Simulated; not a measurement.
# Atoms in Zn₃CdSe₄

Zn₃CdSe₄ (space group P4̄3m, No. 215), a = 5.783 Å. Cell and atoms were relaxed with r²SCAN.

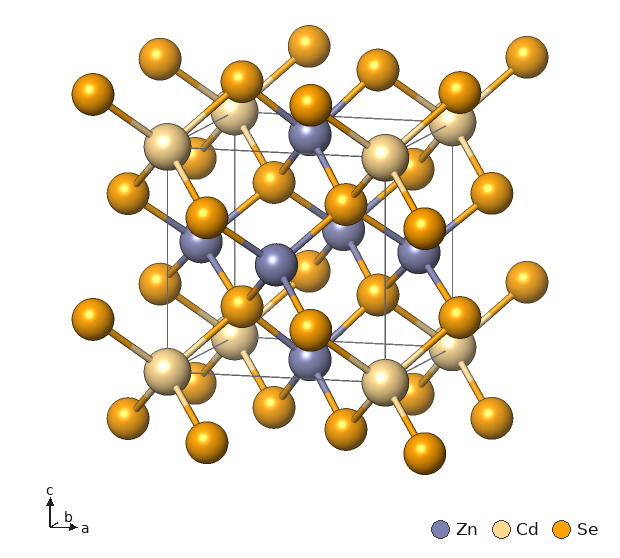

Thin lines mark the conventional cell. Atoms beyond the cell are drawn where they complete the neighbours of those inside.

Each Zn has four Se neighbours, 2.47 Å away, at the corners of a tetrahedron. Around each Cd lie four Se, at the corners of a regular tetrahedron, 2.62 Å away. The ZnSe₄ tetrahedra share corners with one another. No two CdSe₄ tetrahedra have an atom in common. Each Se is bound to one Cd and three Zn. Taken together, the bonds run through the whole crystal in three dimensions.

With 1 formula unit in a cell of 193.4 Å³ the density is 5.36 g/cm³. The run says nothing on whether this crystal structure is the stable one.

Run time: 22 s on 4 threads of Arm Neoverse V1, shared host (cell relaxation, r2SCAN, Zn3CdSe4, 8 atoms, k-mesh 5×5×5, cutoff 500 eV).
